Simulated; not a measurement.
# Atomic motion in the optical modes of SnO₂

Cassiterite (SnO₂), tetragonal, space group P4₂/mnm (No. 136). Drawn are two of the zone-centre modes. The arrows give direction and relative size of each atom's displacement. Modes computed with LDA by linear response (a plane-wave cutoff of 1143 eV and 4 × 4 × 8 k-points).

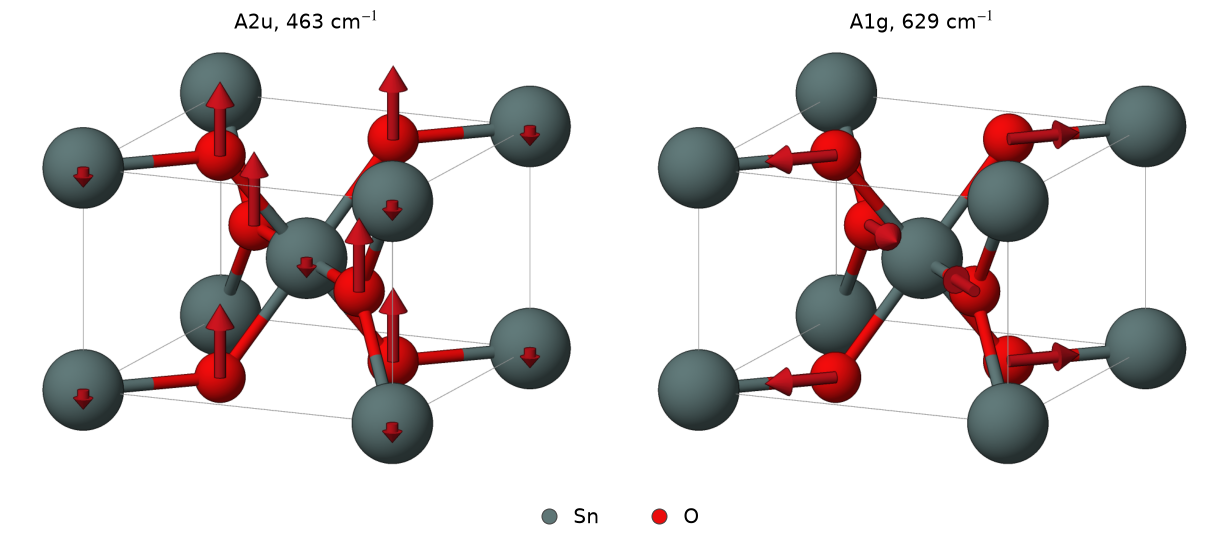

- The A2u mode at 463 cm⁻¹: O has 79 % of the kinetic energy.
- The A1g mode at 629 cm⁻¹: the Sn atoms stay at rest and the O atoms move. It is seen in Raman scattering.
- The electric field that a polar vibration sets up near the zone centre splits off a longitudinal mode at a higher frequency, which isn't drawn here.

The run (DFPT phonons and Raman tensors, LDA, SnO2, 6 atoms, k-mesh 4×4×8, cutoff 1142.9 eV) took 4.2 min on 8 threads of Arm Neoverse V2, shared host.
